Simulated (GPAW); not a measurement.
## Electronic structure of CuO in real space

The calculation's input:

```
from ase import Atoms
from ase.dft.bandgap import bandgap
from ase.io import write
from ase.units import Bohr, GPa
from gpaw import GPAW, PW
from gpaw.elf import elf_from_dft_calculation

atoms = Atoms(['Cu', 'Cu', 'Cu', 'O', 'O', 'O'],
              cell=[[4.160937, 0.0, 0.0],
                    [0.0, 4.160937, 0.0],
                    [0.0, 0.0, 3.887643]],
              scaled_positions=[[0.5, 0.0, 0.5],
                                [0.0, 0.5, 0.5],
                                [0.0, 0.0, 0.0],
                                [0.0, 0.0, 0.5],
                                [0.5, 0.0, 0.0],
                                [0.0, 0.5, 0.0]],
              pbc=True)

calc = GPAW(mode=PW(800),
            xc='PBE',
            kpts={'size': (7, 7, 7), 'gamma': True},
            occupations={'name': 'fermi-dirac', 'width': 0.05},
            nbands=47,
            convergence={'density': 1e-05, 'energy': 1e-05},
            maxiter=150,
            txt='gpaw.txt')
atoms.calc = calc
energy = atoms.get_potential_energy()
forces = atoms.get_forces()
stress = atoms.get_stress()
calc.write('gs.gpw')
write('result.traj', atoms)
print(f'Energy: {energy:.6f} eV')
print('Forces (eV/A):')
print(forces.round(4))
print('Stress (GPa):', (stress / GPa).round(3))
print('Fermi level:', round(calc.get_fermi_level(), 4), 'eV')
print(f'Gap: {bandgap(calc)[0]:.4f} eV, direct: {bandgap(calc, direct=True)[0]:.4f} eV')

# fields on the real-space grid
write('density.cube', atoms, data=calc.get_pseudo_density() * Bohr**3)
write('potential.cube', atoms, data=calc.get_electrostatic_potential())
write('elf.cube', atoms, data=elf_from_dft_calculation(calc).data)
```

Run with:

```sh
OMP_NUM_THREADS=1 python run.py
```

Below, planes, directions and counts refer to the conventional cell (a = 4.16 Å, b = 4.16 Å, c = 3.89 Å, α = 90.00°, β = 90.00°, γ = 90.00°).

Space group P4/mmm; a structure from a database of computed crystals, not necessarily the ambient phase; computed pressure about 3 GPa in this cell.

Level of theory: Kohn-Sham DFT of a periodic cell, PBE, GPAW PAW data sets (gpaw-data 1.2.1) in GPAW.

Core electrons are frozen (PAW), and the valence fields are smoothed inside the atomic spheres.

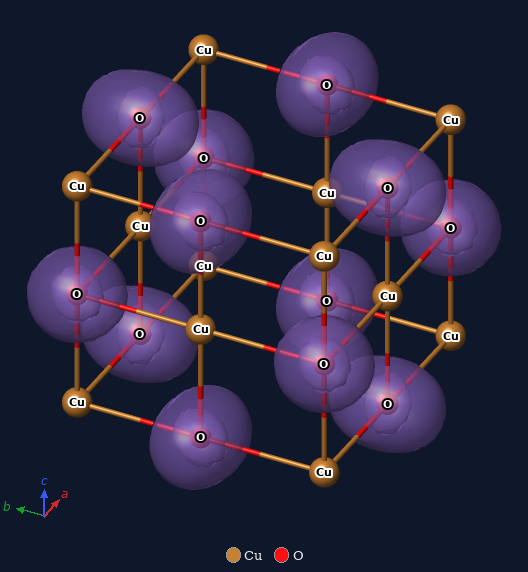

Figure 1. Isosurface of the electron localisation function at 0.75 (purple), seen at an oblique angle. Only the valence region is drawn (cores and ρ < 0.01 e/Å³ removed). Sticks mark near contacts.

Q: Identify the bonds, lone pairs and shells in this picture.

A: The surface consists of three regions wrapped around O (the valence shell of each), counted in one cell of 6 atoms. Regions shared between cells count once. Profiles from the grid: Cu–O (1.94 Å): the ELF peaks at about 0.85 in the valence shell of O, 0.6 Å from its nucleus, and is about 0.20 at the midpoint (no localised pair shows between them). Cu–O (2.08 Å): the ELF peaks at about 0.85 in the valence shell of O, 0.6 Å from its nucleus, and is about 0.15 at the midpoint (no localised pair shows between them).

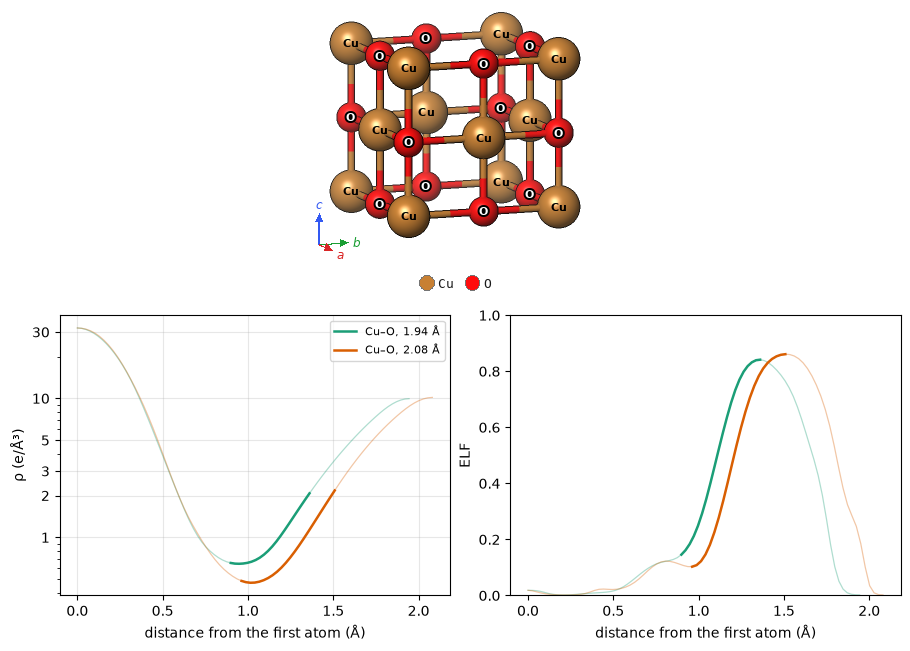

Figure 2. Valence charge density (pseudo) and ELF along straight lines between neighbouring atoms. Thin, pale parts lie inside the atomic spheres. The structure is drawn too.

Q: Compare the contacts.

A: Cu–O (1.94 Å): ρ at the midpoint is about 0.65 e/Å³; the ELF peaks at about 0.85 in the valence shell of O, 0.6 Å from its nucleus, and is about 0.20 at the midpoint: no localised pair shows between them.
Cu–O (2.08 Å): ρ is about 0.47 e/Å³ halfway; the ELF peaks at about 0.85 in the valence shell of O, 0.6 Å from its nucleus, and is about 0.15 at the midpoint (no shared electron pair shows on this line).

Run time: the PBE single point behind this (6 atoms in its input) took 2.8 min of wall time on one thread of Arm Neoverse V1. The host was shared with other jobs, which can slow a run.
